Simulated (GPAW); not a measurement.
# The band structure of MgO

MgO in the hexagonal space group P6₃mc; a = 3.308 Å and c = 4.983 Å. The plot shows bands taken from an LDA calculation by GPAW (a plane-wave cutoff of 600 eV). Dots are the computed points. Zero is the top of the valence band.

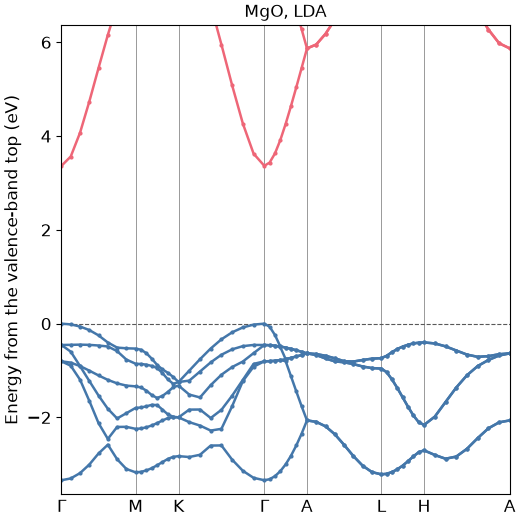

## Exercises

1. Where on the path does the valence band peak?
2. Where is the bottom of the conduction band?
3. Is the gap on this path direct, and how large is it?

## Answers

1. At Γ.
2. At Γ.
3. Direct, 3.37 eV.

Gaps from LDA tend to fall short of measured ones, often by a third or more. MgO normally takes another structure (Fm3̄m).

Wall times in the study that this comes from, which may hold more runs than are used here (GPAW, LDA, MgO, 4 atoms, cutoff 600 eV), all on 4 MPI ranks of Arm Neoverse V1, shared host:

| run | k-mesh | wall time |
| --- | --- | --- |
| SCF | 9×9×6 | 12 s |
| bands | – | 12 s |

Each time is that of one step. Some steps read the files of earlier runs, which need not all be listed here.
